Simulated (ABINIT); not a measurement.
# SnS2 (P-3m1): G0W0 with ABINIT, start to end, part 3 of 3

Wanted: ground state, empty states, screening and self-energy for SnS2 (P-3m1).

ABINIT 10.8.3; PBE and many-body steps on it, plane waves. Known limits of the many-body steps: not at the basis limit; screening head approximate; coarse k mesh.

So far. Step 4 (Empty states on the mesh, 3×3×2 mesh, 170 bands): On this mesh the gap is 1.871 eV. The earlier step found 1.444 eV, so this mesh misses an edge. Step 5 (Screening, 3×3×2 mesh, 156 bands, screening to 119.7 eV): Local fields lower ε∞ by 15 %. On a Γ-centred mesh this coarse the value itself is usually too large, while a short band sum pulls it down.

**6. Self-energy, 3×3×2 mesh, 156 bands, screening to 119.7 eV**

The self-energy is evaluated for the states that the input lists, and the levels follow from it, in one-shot runs by the linearised quasiparticle equation.

This step: G0W0 on PBE with spin-orbit coupling, plane waves, norm-conserving pseudopotentials.

Input file run.abi:

```
acell 3*1.0 Angstrom
rprim 
  3.645599877581 0.000000028408 0.000000000000
  -1.822799963392 3.157182091815 0.000000000000
  0.000000000000 0.000000000000 5.893400000000
ntypat 2
znucl 50 16
natom 3
typat 1 2 2
xred 
  0.000000000000 0.000000000000 0.000000000000
  0.333333333333 0.666666666667 0.252321583226
  0.666666666667 0.333333333333 0.747678416774
pp_dirpath "pseudos"
pseudos "Sn.upf, S.upf"
ecut 38
nspinor 2
ngkpt 3 3 2
nshiftk 1
shiftk 0 0 0
kptopt 1
chksymbreak 0
istwfk *1
occopt 1
irdwfk 1
optdriver 4
nband 156
gwcalctyp 0
ecutsigx 38
symsigma 0
nkptgw 2
kptgw 
  0.0000000000 0.0000000000 0.0000000000
  0.3333333333 0.0000000000 0.5000000000
bdgw 
  31 38
  31 38
ecuteps 4.4
irdscr 1
ppmodel 1
indata_prefix "in"
outdata_prefix "out"
tmpdata_prefix "tmp"
```

On the command line:

```sh
$ OMP_NUM_THREADS=1 mpirun -n 4 abinit run.abi > log
```

Numbers of over 12 decimals in the logs are rounded to 6 here.

What it wrote:

```text
.Version 10.8.3 of ABINIT. v10.8.2 released Aug 2026.

 Symmetries : space group P-3 m 1 (#164); Bravais hP (primitive hexag.)
[... echo of the input left out ...]
== DATASET  1 ==================================================================
-   mpi_nproc: 4, omp_nthreads: 1 (-1 if OMP is not activated)

--- !DatasetInfo
iteration_state: {dtset: 1, }
dimensions: {natom: 3, nkpt: 6, mband: 156, nsppol: 1, nspinor: 2, nspden: 1, mpw: 5179, }
cutoff_energies: {ecut:  38.0, pawecutdg:  -1.0, }
electrons: {nelect:   3.40000000E+01, charge:   0.00000000E+00, occopt:   1.00000000E+00, tsmear:   1.00000000E-02, }

 SIGMA: Calculation of the GW corrections

 Based on a program developped by R.W. Godby, V. Olevano, G. Onida, and L. Reining.
 Incorporated in ABINIT by V. Olevano, G.-M. Rignanese, and M. Torrent.
.Using double precision arithmetic ; gwpc =  8

[... cell and pseudopotentials left out ...]
--------------------------------------------------------------------------------

 ==== K-mesh for the wavefunctions ====
 Number of points in the irreducible wedge :     6
[... list of points left out ...]
 Together with 12 symmetry operations and time-reversal symmetry
 yields    18 points in the full Brillouin Zone.

 ==== Q-mesh for screening function ====
 Number of points in the irreducible wedge :     6
[... list of points left out ...]
 Together with 12 symmetry operations and time-reversal symmetry
 yields    18 points in the full Brillouin Zone.

 vcoul_init : cutoff-mode = AUXILIARY_FUNCTION
 q-points for optical limit:   1
     1)      0.000010    0.000020    0.000030
 setmesh: FFT mesh size selected  =    36x   36x   64
          total number of points  =        82944

 Number of electrons calculated from density =   34.0000; Expected =   34.0000
 average of density, n =  0.074276
 r_s =    1.4758
 omega_plasma =   26.2893 [eV]

 === KS Band Gaps ===
  >>>> For spin  1
   Minimum direct gap =   1.9224 [eV], located at k-point      :   0.0000  0.0000  0.0000
   Fundamental gap    =   1.8706 [eV], Top of valence bands at :   0.0000  0.0000  0.0000
                                       Bottom of conduction at :   0.3333  0.0000  0.5000
 SIGMA fundamental parameters:
 PLASMON POLE MODEL  1
 number of plane-waves for SigmaX                 5179
 number of plane-waves for SigmaC and W            197
 number of plane-waves for wavefunctions          5179
 number of bands                                   156
 number of independent spin polarizations            1
 number of spinorial components                      2
 number of k-points in IBZ                           6
 number of q-points in IBZ                           6
 number of symmetry operations                      12
 number of k-points in BZ                           18
 number of q-points in BZ                           18
 number of frequencies for dSigma/dE                 9
 frequency step for dSigma/dE [eV]                0.25
 number of omega for Sigma on real axis              0
 max omega for Sigma on real axis  [eV]           0.00
 zcut for avoiding poles [eV]                     0.10

 EPSILON^-1 parameters (SCR file):
 dimension of the eps^-1 matrix on file            197
 dimension of the eps^-1 matrix used               197
 number of plane-waves for wavefunctions          5179
 number of bands                                   156
 number of q-points in IBZ                           6
 number of frequencies                               2
 number of real frequencies                          1
 number of imag frequencies                          1

 matrix elements of self-energy operator (all in [eV])

 Perturbative Calculation

--- !SelfEnergy_ee
iteration_state: {dtset: 1, }
kpoint     : [   0.000,    0.000,    0.000, ]
spin       : 1
KS_gap     :    1.922
QP_gap     :    2.806
Delta_QP_KS:    0.883
data: !SigmaeeData |
     Band     E0 <VxcDFT>   SigX SigC(E0)      Z dSigC/dE  Sig(E)    E-E0       E
       31   4.451 -13.623 -16.249   2.430   0.774  -0.293 -13.774  -0.151   4.300
       32   4.451 -13.623 -16.249   2.430   0.774  -0.293 -13.774  -0.151   4.300
       33   4.759 -13.499 -16.058   2.353   0.775  -0.291 -13.659  -0.160   4.599
       34   4.759 -13.499 -16.058   2.353   0.775  -0.291 -13.659  -0.160   4.599
       35   6.681 -13.072  -8.872  -3.296   0.801  -0.248 -12.348   0.724   7.405
       36   6.681 -13.072  -8.872  -3.296   0.801  -0.248 -12.348   0.724   7.405
       37   8.437 -10.975  -6.273  -3.960   0.812  -0.231 -10.372   0.603   9.039
       38   8.437 -10.975  -6.273  -3.960   0.812  -0.231 -10.372   0.603   9.039

--- !SelfEnergy_ee
iteration_state: {dtset: 1, }
kpoint     : [   0.333,    0.000,    0.500, ]
spin       : 1
KS_gap     :    2.380
QP_gap     :    3.269
Delta_QP_KS:    0.889
data: !SigmaeeData |
     Band     E0 <VxcDFT>   SigX SigC(E0)      Z dSigC/dE  Sig(E)    E-E0       E
       31   3.701 -12.719 -15.588   2.536   0.775  -0.291 -12.977  -0.258   3.442
       32   3.701 -12.719 -15.588   2.536   0.775  -0.291 -12.977  -0.258   3.442
       33   4.249 -13.337 -16.032   2.453   0.773  -0.293 -13.524  -0.187   4.062
       34   4.249 -13.337 -16.032   2.453   0.773  -0.293 -13.524  -0.187   4.062
       35   6.629 -12.867  -8.975  -3.014   0.799  -0.252 -12.166   0.701   7.331
       36   6.629 -12.867  -8.975  -3.014   0.799  -0.252 -12.166   0.701   7.331
       37   9.716 -11.068  -6.337  -4.004   0.808  -0.238 -10.481   0.587  10.303
       38   9.716 -11.068  -6.337  -4.004   0.808  -0.238 -10.481   0.587  10.303

== END DATASET(S) ==============================================================
================================================================================

 -outvars: echo values of variables after computation  --------
           etotal      0.0000000000E+00
            nband         156
             nkpt           6
          spgroup         164
 [... the other variables as echoed above ...]

 Calculation completed.
```

It took 51 s on 4 MPI ranks of Arm Neoverse V2, shared host; peak memory 1.3 GiB.

This step gave:

- G0W0 gap on the points computed: 2.732 eV
- starting gap on the mesh: 1.871 eV
- k of the valence top: 0, 0, 0
- k of the conduction bottom: 0.3333, 0, 0.5
- Z at the valence top: 0.775
- Z at the conduction bottom: 0.799
- least direct G0W0 gap on the computed points: 2.806 eV

The gap on the mesh goes from 1.87 eV to 2.73 eV, a correction of +0.86 eV. The start differs from the 1.44 eV found before because the two sample other k points.

Limits: finite bands, cutoff and mesh; screening head approximate; coarse k mesh. v1 is the top filled band, c1 the lowest empty one. The levels before and after the correction (eV, zero at the valence-band top of each column):

```
           conduction bottom  valence top
Kohn-Sham               1.87         0.00
     G0W0               2.73         0.00
```

```csv
,level,energy (eV)
Kohn-Sham,Γ v3,-0.308
Kohn-Sham,Γ v2-v1,0.000
Kohn-Sham,Γ c1-c2,1.922
Kohn-Sham,Γ c3,3.678
Kohn-Sham,(0.333 0 0.5) v3,-1.058
Kohn-Sham,(0.333 0 0.5) v2-v1,-0.509
Kohn-Sham,(0.333 0 0.5) c1-c2,1.871
Kohn-Sham,(0.333 0 0.5) c3,4.957
G0W0,Γ v3,-0.299
G0W0,Γ v2-v1,0.000
G0W0,Γ c1-c2,2.806
G0W0,Γ c3,4.440
G0W0,(0.333 0 0.5) v3,-1.157
G0W0,(0.333 0 0.5) v2-v1,-0.537
G0W0,(0.333 0 0.5) c1-c2,2.732
G0W0,(0.333 0 0.5) c3,5.704
```

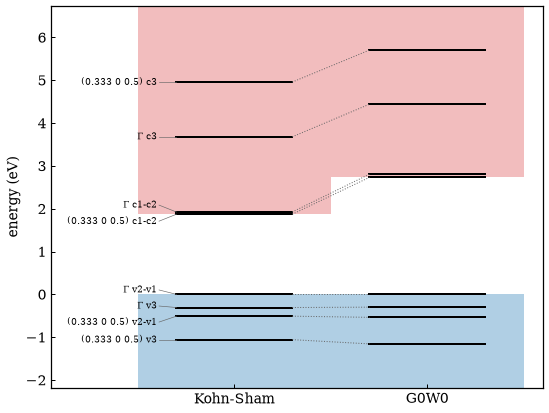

Levels before and after the correction. Shaded: valence and conduction bands.

**7. Where the time went**

Times are wall times on 4 MPI ranks of Arm Neoverse V2, shared host, good to a factor of about two.

```
                          step     time  share  memory (GiB)
                  ground state  2.4 min   28 %          0.51
bands along the symmetry lines  1.8 min   21 %          0.59
      empty states on the mesh  2.3 min   27 %           0.5
                     screening     72 s   14 %           1.7
                   self-energy     51 s   10 %           1.3
```

**8. Results**

```
PBE gap                              : 1.39 eV, indirect
G0W0 gap on the mesh                 : 2.73 eV
G0W0 gap over the zone (rigid shift) : 2.25 eV
GW settings                          : 3×3×2 mesh, 156 bands, screening to 119.7 eV, Godby-Needs plasmon pole
known limits                         : not at the basis limit; screening head approximate; coarse k mesh
```

In words: G0W0 moves the gap on the mesh from 1.87 eV to 2.73 eV (+0.86 eV), with Z of 0.78 and 0.80 at the edges. The mesh misses the band edges by 0.49 eV in all; a rigid shift gives 2.25 eV for the zone. Local fields lower the RPA ε∞ on this mesh from 14.89 to 12.65; a Γ-centred mesh this coarse tends to raise both, most where the direct gap is narrow, while a short band sum lowers them. Only 2 of the mesh's irreducible points were corrected, so a valley elsewhere could overtake. Bands and cutoff are finite, so the gap is not at the basis limit. The miss can reach some tenths of an eV and take either sign; the mesh is an error of its own. In the G0W0 run levels were corrected at 2 k points alone, so a gap called «on the mesh» is the least over those, and an edge elsewhere would be missed. A denser mesh or path gives a starting gap of 1.39 eV: the GW mesh misses a band edge, so its gaps are not the fundamental one. The 3×3×2 mesh is coarse for this cell, which bears on the long-range parts of exchange and screening. The long-wavelength limit of the screening leaves out the non-local commutator, which shifts ε∞.

[Paths, hosts, dates, memory and timing lines, banners, echoed tables and standing remarks are left out of the program output.]

[Logs are printed without paths, hosts, clocks, repeated set-up lines and the standing remarks that a program may print on its own settings, such as how far it seeks lower states.]

[Runs of the session that timed out or met a known fault of the program may be left out.]

[Hosts, paths, dates, database ids (printed as entryN), source tags and the programs' standing remarks are cut or masked in the printed files.]

[G0W0 gaps are taken among the corrected bands and points alone; a level outside them can change the order at an edge.]

[Where the unnamed code stands beside ABINIT at settings called matched, ABINIT's density can come from a denser mesh and the files from another edition; pairs whose starting gaps differed by over 0.03 eV were left out, so agreement reads better than it is.]
